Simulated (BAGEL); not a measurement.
# NS (Mononitrogen monosulfide): ROHF/cc-pVTZ (density fitting with cc-pvqz-jkfit)

What is the vertical doublet–quartet gap of NS (Mononitrogen monosulfide) at ROHF/cc-pVTZ (density fitting with cc-pvqz-jkfit)? 

Program for the calculation: BAGEL 1.2.2.

4 further runs of the same task are left out: 4 that didn't finish. Runs told in other sessions of the task aren't counted.

**The experiment to reproduce.**

NIST CCCBDB quotes, for the gas: dipole moment 1.81 D.

How close the calculation comes is told below.

### 1 Starting point

NS has 2 atoms, charge 0, and is taken as a doublet. SMILES: `[N]=S`. The coordinates come from a PBE0-D4/def2-TZVP relaxation.

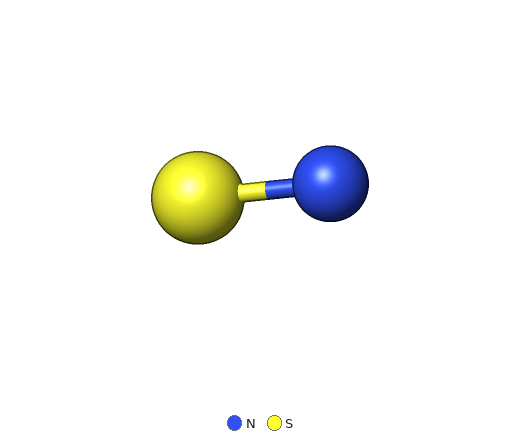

The structure, seen from a chosen angle (nitrogen blue, sulfur yellow).

### 2 The energy at ROHF/cc-pVTZ (density fitting with cc-pvqz-jkfit)

File calc.json:

```json
{ "bagel" : [

{
  "title" : "molecule",
  "basis" : "cc-pvtz.json",
  "df_basis" : "cc-pvqz-jkfit",
  "angstrom" : "true",
  "geometry" : [
    { "atom" : "N", "xyz" : [    0.000000,    0.000000,   -0.011220 ] },
    { "atom" : "S", "xyz" : [    0.000000,    0.000000,    1.474400 ] }
  ]
},
{
  "title" : "rohf",
  "nopen" : 1
},
{
  "title" : "print",
  "file" : "orbitals.molden",
  "orbitals" : "true"
}

]}
```

The basis set cc-pVTZ is read from a file made from the Basis Set Exchange's data (not shown).

Launch:

```bash
$ BAGEL_NUM_THREADS=1 BAGEL calc.json > calc.out
```

Output:

```text
* using 1 threads per process

  ===============================================================
  ===============================================================

  *** Geometry ***

  { "atom" : "N", "xyz" : [      0.000000,      0.000000,     -0.021203 ] },
  { "atom" : "S", "xyz" : [      0.000000,      0.000000,      2.786212 ] },

  Number of auxiliary basis functions:      254

  Since a DF basis is specified, we compute 2- and 3-index integrals:
    o Being stored without compression. Storage requirement is 0.008 GB

  Number of basis functions:       64
  Number of electrons      :       23

    * METHOD: MOLECULE                             0.06

  *** Open-shell HF ***

  === Nuclear Repulsion ===
    39.8943522536

      * DIIS with orbital gradients will be used.

  === ROHF iteration (cc-pvtz.json) ===
      0       -451.88260977          0.02904581           0.02
      1       -451.89225561          0.03002510           0.02
      2       -451.88851906          0.03079441           0.02
      3       -451.93486253          0.00244183           0.02
      4       -451.93557637          0.00088870           0.02
      5       -451.93585364          0.00059006           0.02
      6       -451.93601857          0.00046575           0.02
      7       -451.93615825          0.00039287           0.02
      8       -451.93615205          0.00022266           0.02
      9       -451.93628558          0.00013744           0.02
     10       -451.93645163          0.00002999           0.02
     11       -451.93641885          0.00001444           0.02
     12       -451.93642998          0.00000757           0.02
     13       -451.93643059          0.00000273           0.02
     14       -451.93643360          0.00000039           0.02
     15       -451.93643441          0.00000014           0.02
     16       -451.93643461          0.00000007           0.02
     17       -451.93643463          0.00000003           0.02
     18       -451.93643465          0.00000002           0.02
     19       -451.93643465          0.00000001           0.02
    * SCF iteration converged.

    * S^2 (ROHF) is 0.7500

    * Permanent dipole moment:
           (    0.000000,    -0.000000,    -0.634742) a.u.

    * METHOD: ROHF                                 0.53

    * METHOD: PRINT                                0.01

  ===============================================================
```

It took 0.72 s on 1 thread of Arm Neoverse V1, shared host.

### 3 The quartet at the same level

File input.json:

```json
{ "bagel" : [

{
  "title" : "molecule",
  "basis" : "cc-pvtz.json",
  "df_basis" : "cc-pvqz-jkfit",
  "angstrom" : true,
  "geometry" : [
    { "atom" : "N", "xyz" : [       0.000000,       0.000000,      -0.011220 ] },
    { "atom" : "S", "xyz" : [       0.000000,       0.000000,       1.474400 ] }
  ]
},

{
  "title" : "rohf",
  "nopen" : 3
},

{
  "title" : "print",
  "file" : "orbitals.molden",
  "orbitals" : true
}

]}
```

The basis set cc-pVTZ is read from a file made from the Basis Set Exchange's data (not shown).

Launch:

```bash
$ BAGEL_NUM_THREADS=1 BAGEL input.json > input.out
```

Output:

```text
* using 1 threads per process

  ===============================================================
  ===============================================================

  *** Geometry ***

  { "atom" : "N", "xyz" : [      0.000000,      0.000000,     -0.021203 ] },
  { "atom" : "S", "xyz" : [      0.000000,      0.000000,      2.786212 ] },

  Number of auxiliary basis functions:      254

  Since a DF basis is specified, we compute 2- and 3-index integrals:
    o Being stored without compression. Storage requirement is 0.008 GB

  Number of basis functions:       64
  Number of electrons      :       23

    * METHOD: MOLECULE                             0.06

  *** Open-shell HF ***

  === Nuclear Repulsion ===
    39.8943522536

      * DIIS with orbital gradients will be used.

  === ROHF iteration (cc-pvtz.json) ===
      0       -451.78041092          0.01887008           0.02
      1       -451.79701396          0.01747155           0.02
      2       -451.80591360          0.01528142           0.02
      3       -451.82264976          0.00388902           0.02
      4       -451.82645685          0.00170869           0.02
      5       -451.82774104          0.00077701           0.02
      6       -451.82830147          0.00030859           0.02
      7       -451.82845108          0.00017734           0.02
      8       -451.82852850          0.00012970           0.02
      9       -451.82850730          0.00004248           0.02
     10       -451.82859448          0.00001478           0.02
     11       -451.82861923          0.00000447           0.02
     12       -451.82862536          0.00000169           0.02
     13       -451.82862719          0.00000062           0.02
     14       -451.82862797          0.00000028           0.02
     15       -451.82862818          0.00000012           0.02
     16       -451.82862831          0.00000005           0.02
     17       -451.82862835          0.00000002           0.02
     18       -451.82862836          0.00000001           0.02
    * SCF iteration converged.

    * S^2 (ROHF) is 3.7500

    * Permanent dipole moment:
           (    0.000000,    -0.000000,     0.208222) a.u.

    * METHOD: ROHF                                 0.51

    * METHOD: PRINT                                0.01

  ===============================================================
```

Wall time 0.7 s (1 thread of Arm Neoverse V1, shared host).

### 4 Outcome

Level: ROHF/cc-pVTZ (density fitting with cc-pvqz-jkfit).

```
                                        quantity          value
                           doublet: total energy  -451.93643 Eh
                          doublet: dipole moment         1.61 D
                                   doublet: ⟨S²⟩          0.750
                           quartet: total energy  -451.82863 Eh
                          quartet: dipole moment         0.53 D
                                   quartet: ⟨S²⟩          3.750
vertical energy of the quartet above the doublet       2.934 eV
```

At this shape the quartet lies 2.93 eV (283 kJ/mol) above the doublet. Experiment gives 1.81 D for the dipole moment (NIST CCCBDB), so the computed value is 0.20 D (11 %) too low.
